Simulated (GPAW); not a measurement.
# Dielectric function and optical constants of Al

Aim: the dielectric function of Al, and the optical constants that follow from it.

Program: GPAW 26.7.0. Level of theory: DFT, PBE, plane-wave PAW (GPAW data sets), scalar-relativistic, RPA, optical limit. Results are calculated unless marked as measured.

**1. The starting structure**

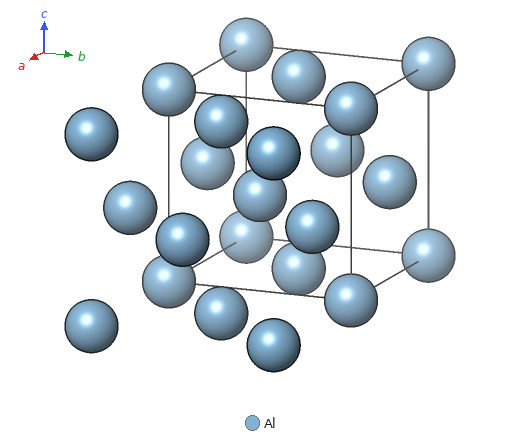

Start, viewed slightly off an axis; aluminium light blue. 2×1×1 cells are drawn. This picture shows the conventional cell, with its axes. Some periodic images of atoms are drawn too.

**2. Ground state**

First the ground state: is it a metal or has it a gap?

This step: DFT, PBE, plane-wave PAW (GPAW data sets), scalar-relativistic, ground state (GPAW 26.7.0).

Contents of gs.py:

```python
from ase import Atoms
from ase.dft.bandgap import bandgap
from gpaw import GPAW, PW, FermiDirac

atoms = Atoms(['Al'],
              cell=[[0.000000000000, 2.024805000000, 2.024805000000],
                    [2.024805000000, 0.000000000000, 2.024805000000],
                    [2.024805000000, 2.024805000000, 0.000000000000]],
              scaled_positions=[[0.000000000000, 0.000000000000, 0.000000000000]],
              pbc=[True, True, True])
atoms.calc = GPAW(mode=PW(500), xc='PBE', kpts={'size': (9, 9, 9), 'gamma': True},
                  occupations=FermiDirac(0.05), maxiter=150, txt='gs.txt')
print('energy (eV)', atoms.get_potential_energy())
print('Fermi level (eV)', atoms.calc.get_fermi_level())
print('valence electrons', atoms.calc.get_number_of_electrons())
print('gap (eV)', bandgap(atoms.calc, output=None)[0])
print('direct gap (eV)', bandgap(atoms.calc, direct=True, output=None)[0])
atoms.calc.write('gs.gpw')
```

Command:

```bash
$ OMP_NUM_THREADS=1 python gs.py
```

Numbers of over 12 decimals in the logs are rounded to 6 here.

What it wrote:

```text
__  _  _
 | _ |_)|_||  |
 |__||  | ||/\| - 26.7.0

Versions:
  Python: 3.12.14
  ASE:    3.29.0
  Numpy:  2.5.5
  Scipy:  1.18.1
  Libxc:  7.0.0

Input parameters:
  mode=PW(ecut=500.0),
  kpts=MonkhorstPack(size=(9, 9, 9), gamma=True),
  maxiter=150,
  occupations=Occupations(name='fermi-dirac', width=0.05, fixmagmom=False),
  xc=XC(name='PBE')

Diagonalizing LCAO Hamiltonian
Converting LCAO to pw mode

       Al

Atoms  # Å, Bohr magnetons
|   | symbol |        x |        y |        z |    initial magnetic moments |
| 0 |     Al | 0.000000 | 0.000000 | 0.000000 | ( 0.0000,  0.0000,  0.0000) |

Unit cell  # Å
| periodic |        x |        y |        z |  lengths |    angles |
|      yes | 0.000000 | 2.024805 | 2.024805 | 2.863507 | 60.000000 |
|      yes | 2.024805 | 0.000000 | 2.024805 | 2.863507 | 60.000000 |
|      yes | 2.024805 | 2.024805 | 0.000000 | 2.863507 | 60.000000 |

Number of symmetries: 48
Symmetry operations  # r_c * U_cc + t_c -> r_c
|    | kind |            matrix            |
|  0 |  σ   |  1, 0, 0,  1, 0,-1,  1,-1, 0 |
|  1 |  C2  |  1, 0, 0,  1,-1, 0,  1, 0,-1 |
|  2 |  E   |  1, 0, 0,  0, 1, 0,  0, 0, 1 |
|  3 |  σ   |  1, 0, 0,  0, 0, 1,  0, 1, 0 |
|  4 |  C4  |  1, 0,-1,  1, 0, 0,  1,-1, 0 |
|  5 |  S6  |  1, 0,-1,  1,-1, 0,  1, 0, 0 |
|  6 |  σ   |  1, 0,-1,  0, 1,-1,  0, 0,-1 |
|  7 |  C3  |  1, 0,-1,  0, 0,-1,  0, 1,-1 |
|  8 |  S6  |  1,-1, 0,  1, 0, 0,  1, 0,-1 |
|  9 |  C4  |  1,-1, 0,  1, 0,-1,  1, 0, 0 |
| 10 |  C3  |  1,-1, 0,  0,-1, 1,  0,-1, 0 |
| 11 |  σ   |  1,-1, 0,  0,-1, 0,  0,-1, 1 |
| 12 |  σ   |  0, 1, 0,  1, 0, 0,  0, 0, 1 |
| 13 |  C4  |  0, 1, 0,  0, 1,-1, -1, 1, 0 |
| 14 |  C3  |  0, 1, 0,  0, 0, 1,  1, 0, 0 |
| 15 |  S6  |  0, 1, 0, -1, 1, 0,  0, 1,-1 |
| 16 |  C2  |  0, 1,-1,  1, 0,-1,  0, 0,-1 |
| 17 |  σ   |  0, 1,-1,  0, 1, 0, -1, 1, 0 |
| 18 |  S4  |  0, 1,-1,  0, 0,-1,  1, 0,-1 |
| 19 |  C4  |  0, 1,-1, -1, 1, 0,  0, 1, 0 |
| 20 |  C3  |  0, 0, 1,  1, 0, 0,  0, 1, 0 |
| 21 |  σ   |  0, 0, 1,  0, 1, 0,  1, 0, 0 |
| 22 |  S6  |  0, 0, 1,  0,-1, 1, -1, 0, 1 |
| 23 |  C4  |  0, 0, 1, -1, 0, 1,  0,-1, 1 |
| 24 |  S4  |  0, 0,-1,  1, 0,-1,  0, 1,-1 |
| 25 |  C3  |  0, 0,-1,  0, 1,-1,  1, 0,-1 |
| 26 |  C2  |  0, 0,-1,  0,-1, 0, -1, 0, 0 |
| 27 |  S6  |  0, 0,-1, -1, 0, 0,  0,-1, 0 |
| 28 |  S4  |  0,-1, 1,  1,-1, 0,  0,-1, 0 |
| 29 |  C4  |  0,-1, 1,  0, 0, 1, -1, 0, 1 |
| 30 |  C2  |  0,-1, 1,  0,-1, 0,  1,-1, 0 |
| 31 |  σ   |  0,-1, 1, -1, 0, 1,  0, 0, 1 |
| 32 |  C3  |  0,-1, 0,  1,-1, 0,  0,-1, 1 |
| 33 |  S6  |  0,-1, 0,  0, 0,-1, -1, 0, 0 |
| 34 |  S4  |  0,-1, 0,  0,-1, 1,  1,-1, 0 |
| 35 |  C2  |  0,-1, 0, -1, 0, 0,  0, 0,-1 |
| 36 |  C2  | -1, 1, 0,  0, 1, 0,  0, 1,-1 |
| 37 |  S6  | -1, 1, 0,  0, 1,-1,  0, 1, 0 |
| 38 |  S4  | -1, 1, 0, -1, 0, 1, -1, 0, 0 |
| 39 |  C3  | -1, 1, 0, -1, 0, 0, -1, 0, 1 |
| 40 |  S6  | -1, 0, 1,  0, 0, 1,  0,-1, 1 |
| 41 |  C2  | -1, 0, 1,  0,-1, 1,  0, 0, 1 |
| 42 |  C3  | -1, 0, 1, -1, 1, 0, -1, 0, 0 |
| 43 |  S4  | -1, 0, 1, -1, 0, 0, -1, 1, 0 |
| 44 |  C2  | -1, 0, 0,  0, 0,-1,  0,-1, 0 |
| 45 |  i   | -1, 0, 0,  0,-1, 0,  0, 0,-1 |
| 46 |  σ   | -1, 0, 0, -1, 1, 0, -1, 0, 1 |
| 47 |  C2  | -1, 0, 0, -1, 0, 1, -1, 1, 0 |

BZ-sampling:
  Number of BZ points: 729
  Number of IBZ points: 35

  Monkhorst-Pack size: [9, 9, 9]
  Monkhorst-Pack shift: [0, 0, 0]

K-points  # in reciprocal-cell coordinates
|     |                                coordinates |     weight |
|   0 | (  0.00000000,   0.00000000,   0.00000000) | 0.00137174 |
|   1 | (  0.11111111,   0.11111111,   0.00000000) | 0.00823045 |
|   2 | (  0.11111111,   0.11111111,   0.11111111) | 0.01097394 |
|   3 | (  0.22222222,   0.11111111,   0.11111111) | 0.01646091 |
|   4 | (  0.22222222,   0.22222222,   0.00000000) | 0.00823045 |
|   5 | (  0.22222222,   0.22222222,   0.11111111) | 0.03292181 |
|   6 | (  0.22222222,   0.22222222,   0.22222222) | 0.01097394 |
|   7 | (  0.33333333,   0.22222222,   0.11111111) | 0.03292181 |
|   8 | (  0.33333333,   0.22222222,   0.22222222) | 0.03292181 |
|   9 | (  0.33333333,   0.33333333,  -0.33333333) | 0.01646091 |
| ... |                                            |            |
|  34 | (  0.44444444,   0.44444444,   0.44444444) | 0.01097394 |

Plane wave coefficients: 436
Cutoff: 500.0 eV

Spin-components: 1 (collinear spins)
Bands:           4
Projectors:      5
Spin-degeneracy: 2
Datatype:        complex128

Parallelization:
  kpt:    1
  domain: 1
  band:   1

Density:
  Valence electrons: 3.0
  Components: 1
  Grid points: [15 15 15]
  Charge: 0.0  # |e|

Potential:
  Grid points: [15 15 15]

species:
  Al:
    name:    Aluminium
    id:
    Z:       13.0
    valence: 3
    core:    10
    charge:  0.0  # [|e|]
    compensation charges:
      type: gauss
      rc: 0.34  # [Å]
      lmax: 2
    cutoffs:
      filter: 1.91  # [Å]
      core: 2.36  # [Å]
    projectors
    | kind |    occ | energy [eV] | rcut [Å] |
    |   3s |  2.000 |      -7.753 |    1.085 |
    |   3p |  1.000 |      -2.712 |    1.085 |
    |    s |        |      19.459 |    1.085 |
    |    p |        |      24.499 |    1.085 |
    |    d |        |       0.000 |    1.085 |

    Using partial waves for Al as LCAO basis

Reference energy: -6603.423265  # eV

eigensolver:
  PPCG
  Converge bands: occupied
  niter=2

density mixing:
  MSR1-Mixer
  Pratt-step length: 0.05
  Maximum mixing coefficient: 0.75
  Old densities: 10
  SVD Regularization: 0.005
  Good broyden scale: 1.0
  Trust region scale: 1.0
  Backstep threshold: 4.0
  History deletion threshold: 6.0
  Fourier metric: weight=20.0, sigma=0.015

occupation numbers:
  Fermi-Dirac:
    width: 0.0500  # eV

poisson solver:
  ecut: 4000.0  # eV

xc functional:
  name: PBE with 2 nearest neighbor stencil

convergence criteria:
- Maximum [total energy] change in last 3 cyles: 0.0005 eV / valence electron
- Maximum integral of absolute [dens]ity change: 0.0001 electrons / valence electron
- Maximum integral of absolute [eigenst]ate change: 4e-08 eV^2 / valence electron
maximum number of iterations: 150

SCF iterations
|iter     |      energy | eigst |  dens |
|iter:   1||   -3.706616 | -0.24 |       |
|iter:   2||   -3.706979 | -3.26 | -0.97 |
|iter:   3||   -3.707180c| -3.37 | -1.00 |
|iter:   4||   -3.707420c| -4.00 | -1.57 |
|iter:   5||   -3.707424c| -5.90 | -2.90 |
|iter:   6||   -3.707425c| -6.38 | -3.31 |
|iter:   7||   -3.707425c| -8.18c| -4.73c|

Converged in 7 steps
SCF loop duration: 0.918 s (0.131 s/step)
Energy contributions relative to reference atoms: (reference = -6603.423265)

Energy contributions:
  Kinetic:           3.581482
  Coulomb:          -1.685075
  Zero:             -0.006453
  External:          0.000000
  Xc:               -5.594816
  Entropy:          -0.005125
  Spinorbit:         0.000000
  ----------------------------
  Free energy:      -3.709987
  Extrapolated:     -3.707425

dipole moment: (-6.947812, -6.947812, -6.947812)  # |e|*Ang

Fermi level: 7.073
Eigenvalues  # (at kpt = [0.000, 0.000, 0.000])
| band index |      eig [eV] | occ [0-2] |
|          0 |        -3.994 |     2.000 |
|          1 |        21.142 |     0.000 |
|          2 |        21.142 |     0.000 |
|          3 |        21.142 |     0.000 |

No gap
No difference between direct/indirect transitions

--- standard output ---
energy (eV) -3.707425
Fermi level (eV) 7.072835
valence electrons 3.0
gap (eV) 0.0
direct gap (eV) 0.0
```

Wall time 2.4 s (1 thread of Arm Neoverse V2, shared host); peak memory 0.11 GiB.

Numbers from this step:

```
energy       : -3.707 eV
Fermi energy : 7.073 eV
electrons    : 3
```

There are states at the Fermi level within the smearing, so the occupations stay smeared and the carriers get a Drude term.

**3. Bands for the response**

The response needs many more empty bands than the density does.

This step: DFT, PBE, plane-wave PAW (GPAW data sets), scalar-relativistic, bands at fixed density (GPAW 26.7.0).

Contents of nscf.py:

```python
from ase.dft.bandgap import bandgap
from gpaw import GPAW, FermiDirac

calc = GPAW('gs.gpw').fixed_density(kpts={'size': (21, 21, 21), 'gamma': True}, nbands=19, convergence={'bands': 13},
                                    occupations=FermiDirac(0.05), txt='nscf.txt')
print('gap (eV)', bandgap(calc, output=None)[0])
print('direct gap (eV)', bandgap(calc, direct=True, output=None)[0])
print('top band over the Fermi level (eV)', min(calc.get_eigenvalues(kpt=k)[12] for k in range(len(calc.get_ibz_k_points()))) - calc.get_fermi_level())
calc.write('full.gpw', mode='all')
```

Command:

```bash
$ OMP_NUM_THREADS=1 python nscf.py
```

What it wrote:

```text
Diagonalizing LCAO Hamiltonian
Converting LCAO to pw mode
convergence criteria:
- Maximum integral of absolute [eigenst]ate change: 4e-08 eV^2 / valence electron
maximum number of iterations: 150

SCF iterations
|iter     |      energy | eigst |  dens |
|iter:   1||             | +3.61 |       |
|iter:   2||             | +1.71 |       |
|iter:   3||             | -0.93 |       |
|iter:   4||             | -2.83 |       |
|iter:   5||             | -4.99 |       |
|iter:   6||             | -6.66 |       |
|iter:   7||             | -7.60c|       |
SCF steps: 7
  __  _  _
 | _ |_)|_||  |
 |__||  | ||/\| - 26.7.0

Versions:
  Python: 3.12.14
  ASE:    3.29.0
  Numpy:  2.5.5
  Scipy:  1.18.1
  Libxc:  7.0.0

Input parameters:
  mode=PW(ecut=500.0),
  convergence={'bands': 13},
  gpts=array([15, 15, 15]),
  kpts=MonkhorstPack(size=(21, 21, 21), gamma=True),
  maxiter=150,
  nbands=19,
  occupations=Occupations(name='fermi-dirac', width=0.05, fixmagmom=False),
  parallel={},
  xc=XC(name='PBE')

--- standard output ---
gap (eV) 0.0
direct gap (eV) 0.0
top band over the Fermi level (eV) 24.722768
```

Elapsed: 25 s, on 1 thread; peak memory 0.18 GiB.

**4. Dielectric function, RPA**

Local fields let the induced charge screen the field inside the cell, which as a rule lowers ε, most along directions where the density is uneven.

This step: DFT, PBE, plane-wave PAW (GPAW data sets), scalar-relativistic, RPA, optical limit (GPAW 26.7.0).

Contents of df.py:

```python
from gpaw.response.df import DielectricFunction

df = DielectricFunction('full.gpw', frequencies={'type': 'nonlinear', 'domega0': 0.03, 'omega2': 8},
                        ecut=50,
                        eta=0.15,
                        nbands=13,
                        rate=0.05,
                        txt='df.txt')
for direction in ['x']:
    df.get_dielectric_function(xc='RPA', direction=direction, filename=f'df_{direction}.csv')
```

Command:

```bash
$ OMP_NUM_THREADS=1 python df.py
```

What it wrote:

```text
Using integrator: PointIntegrator
NonLinearFrequencyDescriptor(from 0.000 to 50.622 eV, 467 points)
Nonperiodic BCs:  [False False False]
Using integrator: PointIntegrator
NonLinearFrequencyDescriptor(from 0.000 to 50.622 eV, 467 points)
Nonperiodic BCs:  [False False False]
Using integrator: PointIntegrator

Calculating chi0 body with:
    Ground state adapter containing:
    Number of spins: 1
    Number of kpoints: 9261
    Number of irreducible kpoints: 286
    Number of completely occupied states: 1
    Number of partially occupied states: 3

    Linear response parametrization:
    q_c: [0.0, 0.0, 0.0]
    Number of frequency points: 467
    Planewave cutoff: 50.0
    Number of bands: 13
    Number of planewaves: 15
    Broadening (eta): 0.15

Integrating chi0 body.

Symmetries of q_c:
    Direct symmetries (Uq -> q): 48
    Indirect symmetries (TUq -> q): 0
In total 48 allowed symmetries.

286 groups of equivalent kpoints. 96.911781% reduction.

Integral kind: spectral function

Calculating chi0 optical extensions with:
    Ground state adapter containing:
    Number of spins: 1
    Number of kpoints: 9261
    Number of irreducible kpoints: 286
    Number of completely occupied states: 1
    Number of partially occupied states: 3

    Linear response parametrization:
    Number of frequency points: 467
    Planewave cutoff: 50.0
    Number of bands: 13
    Number of planewaves: 15
    Broadening (eta): 0.15
Integrating chi0 head and wings.

Symmetries of q_c:
    Direct symmetries (Uq -> q): 48
    Indirect symmetries (TUq -> q): 0
In total 48 allowed symmetries.

286 groups of equivalent kpoints. 96.911781% reduction.

Integral kind: spectral function wings

Calculating drude chi0 with:
    Number of frequency points:467
    Plasma frequency decay rate: 0.05 eV

    Ground state adapter containing:
    Number of spins: 1
    Number of kpoints: 9261
    Number of irreducible kpoints: 286
    Number of completely occupied states: 1
    Number of partially occupied states: 3

Symmetries of q_c:
    Direct symmetries (Uq -> q): 48
    Indirect symmetries (TUq -> q): 0
In total 48 allowed symmetries.

286 groups of equivalent kpoints. 96.911781% reduction.

Integral kind: intraband
Plasma frequency:
[[11.77+0.j  0.  +0.j  0.  -0.j]
 [ 0.  +0.j 11.77+0.j  0.  -0.j]
 [ 0.  +0.j  0.  -0.j 11.77+0.j]]
```

Elapsed: 5.7 s, on 1 thread; peak memory 0.17 GiB.

Read-outs, printed or worked out from the files:

| Item | Value |
| --- | --- |
| main peak of the optical conductivity above 1 eV, first axis | 1.455 eV |

Some rows of df_x.csv (energy; Re and Im without local fields; Re and Im with them):

```text
0.000000, 55400.982965, 0.000000, 55400.215889, 0.000000
0.460735, -603.088550, 150.140835, -603.871811, 149.950286
0.943989, -130.129455, 38.691117, -130.853243, 38.224830
1.451455, -60.278662, 52.991149, -59.244837, 51.250956
1.984998, -31.980568, 20.085111, -31.916105, 18.684161
2.546682, -34.413794, 7.854805, -34.351297, 8.114959
3.138794, -18.073316, 3.188699, -18.042654, 3.085367
3.763875, -15.562832, 3.470195, -15.489212, 3.823773
4.424758, -9.655546, 0.949791, -9.636041, 0.953047
5.124608, -7.272529, 2.051996, -6.936951, 2.180811
5.866977, -5.158430, 0.361423, -5.153933, 0.367521
6.655862, -3.839326, 0.771269, -3.711612, 0.823350
7.495775, -2.754057, 0.185883, -2.750192, 0.191534
8.391833, -2.088822, 0.242357, -2.078572, 0.282902
9.349861, -1.370277, 0.110910, -1.363905, 0.110326
10.376517, -0.958070, 0.079478, -0.955182, 0.084183
11.479449, -0.595886, 0.110775, -0.576393, 0.118795
12.667487, -0.283195, 0.051621, -0.278972, 0.049480
13.950874, -0.067116, 0.031933, -0.065418, 0.032591
```

The Im ε, E ∥ x has structure finer than the step of the table below, so its rows give means over 1 eV, whole bins alone (the curve runs from 0.305 to 14.0 eV). Peaks (eV: height): 1.5: 51.3, 2.2: 29.2.

The Im ε, E ∥ x by photon energy; means over each step:

```tsv
photon energy (eV)	Im ε, E ∥ x
1	46.4
2	22.2
3	4.47
4	2.69
5	1.27
6	0.441
7	0.439
8	0.252
9	0.129
10	0.130
11	0.0827
12	0.0652
13	0.0592
```

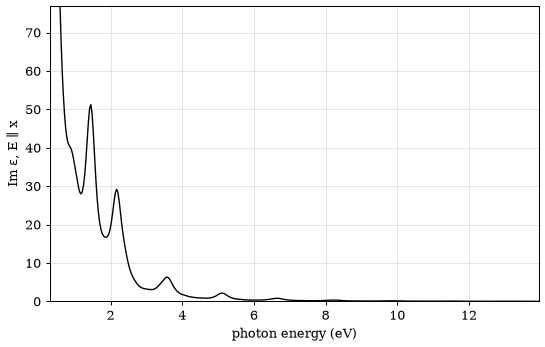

Im ε, E ∥ x against photon energy. Below 1 eV the curve runs off the scale.

The Re ε, E ∥ x by photon energy:

```tsv
photon energy (eV)	Re ε, E ∥ x
1	-117
2	-31.1
3	-20.8
4	-13.0
5	-6.51
6	-4.77
7	-3.48
8	-2.15
9	-1.59
10	-1.13
11	-0.705
12	-0.460
13	-0.223
```

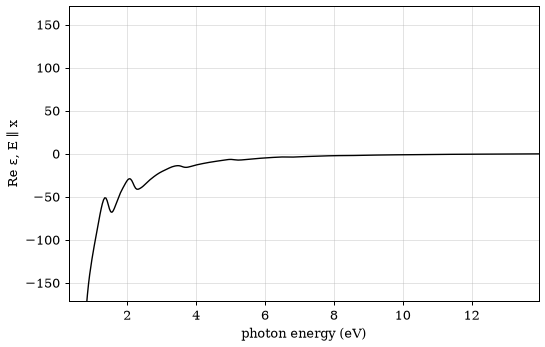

Re ε, E ∥ x, plotted against photon energy. Below 1 eV the curve runs off the scale.

The Im ε, E ∥ x has structure finer than the step of the table below, so its rows give means over 0.5 eV, whole bins alone (the curve runs from 0.305 to 14.0 eV). Peaks (eV: height): without local fields 1.45: 53.0, 2.17: 29.8; with local fields 1.45: 51.3, 2.17: 29.2.

Table of Im ε, E ∥ x by photon energy; means over each step:

```tsv
photon energy (eV)	without local fields	with local fields
1.0	35.8	35.2
1.5	37.4	36.2
2.0	22.5	21.6
2.5	11.1	11.5
3.0	3.47	3.41
3.5	5.12	5.05
4.0	1.94	2.06
4.5	0.950	0.944
5.0	1.62	1.59
5.5	0.700	0.773
6.0	0.367	0.365
6.5	0.643	0.636
7.0	0.345	0.387
7.5	0.191	0.196
8.0	0.275	0.269
8.5	0.201	0.225
9.0	0.118	0.122
9.5	0.132	0.130
10.0	0.133	0.145
10.5	0.0782	0.0822
11.0	0.0737	0.0727
11.5	0.0963	0.103
12.0	0.0526	0.0570
12.5	0.0477	0.0475
13.0	0.0655	0.0690
13.5	0.0399	0.0444
```

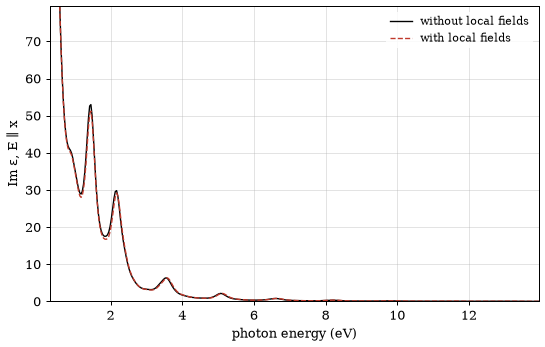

Im ε, E ∥ x, plotted against photon energy. Below 1 eV the curve runs off the scale.

Values under 1 per cm are given as 1. Absorption coefficient, E ∥ x against photon energy:

```tsv
photon energy (eV)	absorption coefficient, E ∥ x (1/cm)
1.01	1.1e6
1.99	1.2e6
3.02	1.4e6
3.98	1.5e6
4.98	1.3e6
6.02	1.3e6
6.99	1.3e6
8.03	1.2e6
9.02	1.1e6
10.03	1.1e6
11.03	9.3e5
12.02	8.2e5
13.00	6.3e5
```

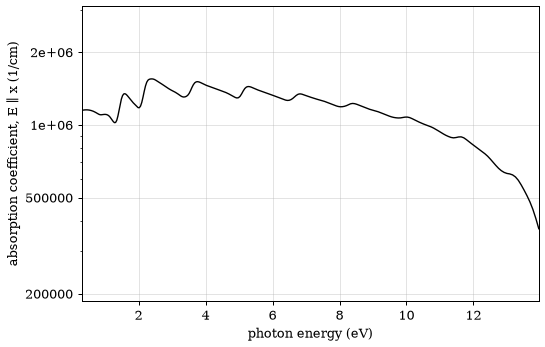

Absorption coefficient, E ∥ x, plotted against photon energy.

The reflectivity at normal incidence, E ∥ x has structure finer than the step of the table below, so its rows give means over 1 eV, whole bins alone (the curve runs from 0.305 to 14.0 eV). Peaks (eV: height): 1.7: 91.5, 2.8: 94.4, 4.4: 94.4, 5.9: 94.9, 7.6: 94.2, 8.8: 93.1, 10.9: 91.6.

Reflectivity at normal incidence, E ∥ x against photon energy; means over each step:

```tsv
photon energy (eV)	reflectivity at normal incidence, E ∥ x (%)
1	93.3
2	87.5
3	91.7
4	91.0
5	89.3
6	93.2
7	90.3
8	90.0
9	92.5
10	89.1
11	89.0
12	88.0
13	81.8
```

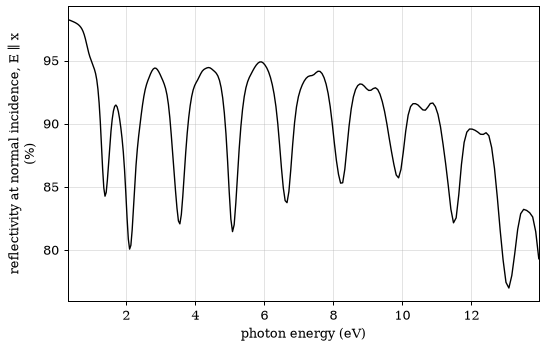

Reflectivity at normal incidence, E ∥ x against photon energy.

Optical constants at common wavelengths, from n + ik = √ε:

```tsv
wavelength (nm)	n	k	R (%)	1/α
1550	1.53	13.710	96.9	9.0 nm
1064	1.55	9.074	93.0	9.3 nm
800	2.26	8.539	89.2	7.5 nm
450	0.42	5.228	94.2	6.8 nm
308	0.24	3.579	93.3	6.8 nm
248	0.34	2.574	83.8	7.7 nm
193	0.14	1.945	88.9	7.9 nm
```

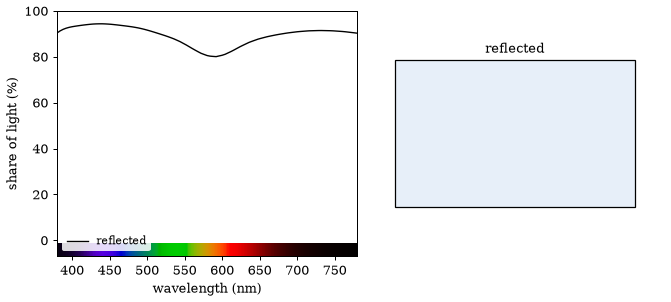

Light reflected across the visible range, with the colour that it makes of daylight (sRGB).

In reflection the computed colour is near white: x = 0.302, y = 0.319, luminous reflectivity 86 %.

**5. Outcome**

```yaml
main_peak_of_the_optical_conductivity_above_1_ev_first_axis: 1.45 eV
```

In words: At this level (PBE, RPA) Al is a metal; it reflects 85 % at 550 nm. In reflection the computed colour is near white: x = 0.302, y = 0.319, luminous reflectivity 86 %. The carriers' damping of 0.05 eV is typed, not computed; it shapes the response at the lowest energies. The sum runs over mesh points, so small or evenly spaced maxima can still be ripples of the mesh. GPAW's carrier term has the form −ωp²/(ω + i·rate)², which damps like twice the rate and fails at low energy, so the curves leave the lowest energies out.

[Machine, clock and banner lines and Python warnings are left out of the logs.]

[Logs are printed without paths, hosts, clocks, repeated set-up lines and the standing remarks that a program may print on its own settings, such as how far it seeks lower states.]

[Hosts, paths, dates, database ids (printed as entryN), source tags and the programs' standing remarks are cut or masked in the printed files.]
